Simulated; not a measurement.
# BAs: second-harmonic generation and kin

How strongly does BAs double the frequency of light?

Method: DFT, PBE, plane-wave PAW, default files, scalar-relativistic, independent-particle optical response without local fields.

## Step 1: The starting structure

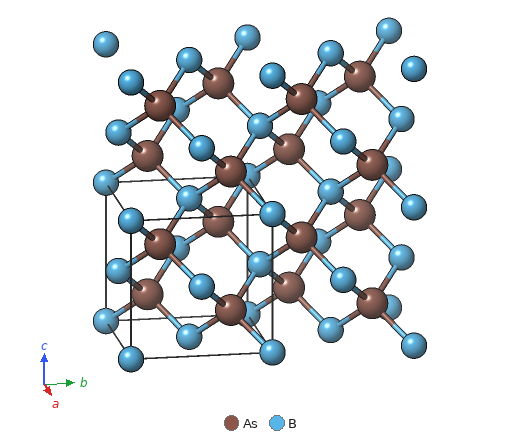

The starting structure, seen slightly off an axis (arsenic brown, boron blue). 1×2×2 cells are drawn. This picture shows the conventional cell, with its axes. Bonds to atoms that aren't drawn are left out. Some periodic images of atoms are drawn too.

## Step 2: Ground state and bands

First the ground state: is it a metal or has it a gap?

This step: DFT, PBE, plane-wave PAW, default files, scalar-relativistic, ground state.

input.yaml

```yaml
crystal:
  lattice:
    - [0.0, 2.3885, 2.3885]
    - [2.3885, 0.0, 2.3885]
    - [2.3885, 2.3885, 0.0]
  atoms:
    - { symbol: As, position: [0.75, 0.75, 0.75] }
    - { symbol: B, position: [0.0, 0.0, 0.0] }
kpoints:
  mp_grid: { grid: [8, 8, 8] }
  band_path:
    path:
      - [[0.0, 0.0, 0.0], [0.5, 0.0, 0.5], [0.5, 0.25, 0.75], [0.375, 0.375, 0.75], [0.0, 0.0, 0.0], [0.5, 0.5, 0.5], [0.625, 0.25, 0.625], [0.5, 0.25, 0.75], [0.5, 0.5, 0.5], [0.375, 0.375, 0.75]]
      - [[0.625, 0.25, 0.625], [0.5, 0.0, 0.5]]
    npoints: 7
scf:
  occupations: { method: fermi_dirac, width: 0.05 }
  n_extra_bands: 6
hamiltonian:
  xc: pbe
  pseudopotentials: { kind: paw }
output:
  forces: true
  stress: true
  populations: true
  write_bands: true
  write_density: true
  write_potential: true
  elf: true
  volumetric_format: npy
```

On the command line:

```
$ dft run input.yaml --threads 4 --pin off --max-ram 8192MiB --backend cpu --events-out ev --progress --plain --runs-dir out
```

Numbers of over 12 decimals in the logs are rounded to 6 here.

Log:

```text
[...]
Crystal: 2 atoms, lattice volume = 27.252 Å³
Basis set: ecut = 420 eV, 531 PW (Γ), exchange–correlation on 48×48×48 points (8 copies of the dense FFT grid, shifted against one another)
Bands: 15, of which v1, the nominal top of the filled ones, is band 9 counted from 1 (8 counted from 0)
[...]
Space group: F-43m (ITA 216), of the structure as read, at distance tolerance 3.0e-5 Å
k-points: 29 of 512 (time reversal used)
[...]
preconditioner: auto → none  [insulator: Δε(μ)=1.198 eV  Ē_g=14.631 eV  σ=0.050 eV  W_gap=1.00  n_scr=8 (ndim 8)  ℏωp=20.1 eV  f_vac=0.001  D(μ)=0.00/eV (n_scr^D=0)  ε∞_Penn≈2.9]
[...]
SCF 1 converged in 6 iterations: F = -5012.098095 eV  dr2 = 3.00e-8
[...]
SCF converged after 6 iterations
Free energy (F): -5012.098095 eV
[...]
Fermi energy:    11.707808 eV
[...]
```

Run time: 1.2 s. Hardware: 4 threads of Arm Neoverse V2, shared host; peak memory 0.29 GiB; 2.7 s of CPU time.

Numbers from this step:

- free energy: -5012.0981 eV
- Fermi energy: 11.71 eV
- gap by band count: 1.197 eV
- electrons: 18
- symmetry operations: 24
- pressure: 2.770 GPa
- volume: 27.25 Å³
- gap on the path: 1.205 eV
- least direct gap on the path: 3.281 eV

There is a gap, 1.21 eV on the path. The cell is left with a pressure of 2.8 GPa, as it stands unrelaxed at this level.

## Step 3: Spectrum

The spectrum is a sum over vertical transitions between filled and empty bands at the fixed density, so many empty bands are needed.

This step: DFT, PBE, plane-wave PAW, default files, scalar-relativistic, independent-particle optical response without local fields.

input.yaml, the sections that differ from step 2:

```yaml
kpoints:
  mp_grid: { grid: [8, 8, 8] }
scf:
  occupations: { method: fixed }
output:
  optics:
    e_range: [0, 20]
    de: 0.05
    sigma: 0.1
    nscf_kmesh: { grid: [12, 12, 12] }
    bands: { spectra_wanted_up_to: 20 }
# crystal, hamiltonian: as in step 2
```

Log:

```text
[...]
Crystal: 2 atoms, lattice volume = 27.252 Å³
Basis set: ecut = 420 eV, 531 PW (Γ)
Bands: 13, of which v1, the nominal top of the filled ones, is band 9 counted from 1 (8 counted from 0)
Symmetry: 24 space group operations
[...]
k-points: 29 of 512 (time reversal used)
[...]
SCF iter   1: F=—  HF=-5012.098032 eV  |F-HF|=—  |Δ(HF+E_count)|=         —  Δρ=8.04e-4  dr2=1.04e-4  ethr=1.77e-3  ⟨swp⟩=4.3  Hψ=1883  notcnv=0  defer=37
[...]
SCF iter   8: F=-5012.098094 eV  HF=-5012.098094 eV  |F-HF|=5.46e-12  |Δ(HF+E_count)|=  5.09e-11  Δρ=1.10e-7  dr2=4.41e-12  ethr=1.00e-12  ⟨swp⟩=4.1  Hψ=1407  notcnv=0
SCF 1 converged in 8 iterations: F = -5012.098094 eV  dr2 = 4.41e-12
[...]
NSCF: frozen V_eff on 72 k-points
[...]
output.optics: what the bands over the 25 summed would add to eps1, eps2 and the energy-loss function is held between a lower and an upper bound (6 Lanczos steps). eps1, eps2 and their loss function (loss_summed_bands) are given on every row as the summed bands alone make them. Along an axis, on a row where the two bounds hold the loss function to about 1 % of the greater of itself and 0.5 % of |1/eps|, its cell (loss_completed) is given, with the completed eps1 and eps2 that it is formed of (a cell that is left empty reads nan in the table and null in the record). The two bounds hold it so along every axis on all 401 rows up to 20.000 eV. [rest of the remark cut]
SCF converged after 8 iterations
Free energy (F): -5012.098094 eV
[...]
Internal energy: -5012.098094 eV  (E = F + TS)
E sigma→0 (E₀):  -5012.098094 eV
Fermi energy:    11.126702 eV
[...]
--- Band table (eV; the first three rows and the last of 29) ---
  k-point 0: bands = [... 5 lower, -4.2770, 11.1267, 11.1267, 11.1267, 14.4073, 14.4073, 14.4073, 15.8003]
  k-point 1: bands = [... 5 lower, -4.0209, 9.1629, 10.6890, 10.6890, 14.5218, 14.9846, 14.9846, 17.0810]
  k-point 2: bands = [... 5 lower, -3.2753, 6.1921, 9.9790, 9.9790, 14.1913, 15.7861, 15.7861, 19.0311]
  k-point 28: bands = [... 5 lower, 0.0641, 3.0745, 5.6456, 5.9402, 16.3925, 17.0683, 17.9428, 18.1741]
```

It took 5.5 s on 4 threads; peak memory 0.59 GiB; 20 s of CPU time.

Numbers from this step:

- electronic dielectric constant ε∞, mean over x, y and z (by symmetry where fewer were run): 10.10
- absorption onset, first axis (α over 10⁴ cm⁻¹, or the direct gap if that lies higher): 3.281 eV
- main peak of Im epsilon, first axis: 5.589 eV
- photocurrent from vertical transitions in a film 500 nm thick on a perfect mirror (two passes), AM1.5G, no front reflection, all carriers collected: 0.8648 mA/cm²
- least direct gap on the mesh: 3.281 eV
- bands summed: 25
- spectra valid up to: 30.98 eV
- program's estimate of the k-sum error in Im epsilon: 0.19 %
- electrons in the f-sum: 8.542

The Im ε, any direction has structure finer than the step of the table below, so its rows give means over 1 eV, whole bins alone (the curve runs from 0 to 20 eV). Peaks (eV: height): 5.6: 48.4.

The Im ε, any direction by photon energy; means over each step:

```csv
photon energy (eV),"Im ε, any direction"
2,0
3,0.638
4,8.85
5,19.8
6,24.7
7,11.8
8,6.09
9,3.49
10,2.22
11,1.76
12,1.36
13,1.15
14,0.886
15,0.731
16,0.546
17,0.488
18,0.414
19,0.384
```

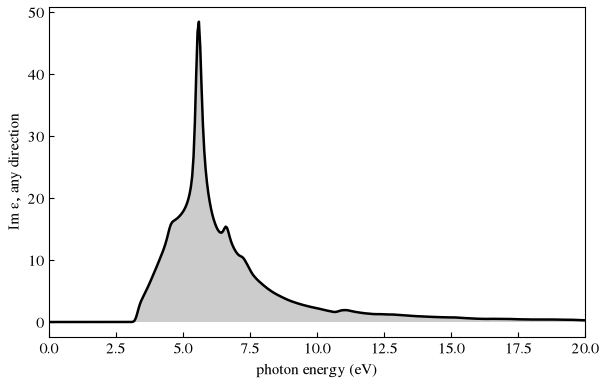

Im ε, any direction, plotted against photon energy.

## Step 4: Second-order susceptibility

The static χ(2) follows from first-order wave functions by the 2n+1 theorem, local fields included.

This step: DFT, PBE, plane-wave PAW, default files, scalar-relativistic, static second-order response by perturbation theory.

input.yaml, the sections that differ from step 3:

```yaml
dielectric:
  raman: true
# crystal, kpoints, scf, hamiltonian: as in step 3
# output: removed
```

Log:

```text
[...]
Crystal: 2 atoms, lattice volume = 27.252 Å³
Basis set: ecut = 420 eV, 531 PW (Γ), exchange–correlation on 48×48×48 points (8 copies of the dense FFT grid, shifted against one another)
Bands: 13, of which v1, the nominal top of the filled ones, is band 9 counted from 1 (8 counted from 0)
[...]
k-points: 95 of 512 (irreducible under 4 space group operations, time reversal used)
[...]
SCF 1 converged in 7 iterations: F = -5012.098095 eV  dr2 = 8.20e-11
[...]
DFPT response loops at Γ: preconditioner auto → none (the input reference at scf.mixing.eps_inf says where Resta's filter doesn't serve); β = 0.50; Broyden in place of MSR1
[...]
Bands: 10, of which v1, the nominal top of the filled ones, is band 9 counted from 1 (8 counted from 0)
k-points: 110
[...]
SCF 1 converged in 5 iterations: F = -5012.099700 eV  dr2 = 7.04e-11
[...]
SCF converged after 7 iterations
Free energy (F): -5012.098095 eV
[...]
Fermi energy:    11.126702 eV
[...]
ε∞ (high-frequency dielectric tensor):
[...]
solved inside a basis spanned on kpoints, on 10×10×10 k-points transformed towards the longest dipole: ε∞ is read to err by 3.2e-2, Z* by 1.5e-2 e (field_mesh: kpoints solves on kpoints); Z* is corrected for what the basis lacks
[...]
```

Elapsed: 45 s, on 4 threads; peak memory 0.81 GiB.

Read-outs, printed or worked out from the files:

```
largest chi(2) component at low energy : 34.53 pm/V
```

Static second-order susceptibility; symmetry ties some of these components together. Chi2, by row:

| component | χ(2) (pm/V) | d (pm/V) |
| --- | --- | --- |
| xyz | 34.53 | 17.27 |

## Step 5: Results

```json
{"gap on the path": "1.21 eV", "least direct gap on the path": "3.28 eV", "electronic dielectric constant ε∞, mean over x, y and z (by symmetry where fewer were run) (independent particles)": "10.1", "absorption onset, first axis (α over 10⁴ cm⁻¹, or the direct gap if that lies higher)": "3.28 eV", "main peak of Im epsilon, first axis": "5.59 eV", "photocurrent from vertical transitions in a film 500 nm thick on a perfect mirror (two passes), AM1.5G, no front reflection, all carriers collected": "0.865 mA/cm²", "largest chi(2) component at low energy (second-order susceptibility)": "34.5 pm/V"}
```

**Reading.** The largest component at low energy is 34.5 pm/V. In the base spectrum excitons and phonon-assisted transitions are missing, and so are local fields; PBE gaps are as a rule too small, which pulls the onset down and ε∞ up. In the base run ε includes the program's bounded estimate of what the bands above those summed add.

[Logs are printed without paths, hosts, clocks, repeated set-up lines and the standing remarks that a program may print on its own settings, such as how far it seeks lower states.]

[Hosts, paths, dates, database ids (printed as entryN), source tags and the programs' standing remarks are cut or masked in the printed files.]
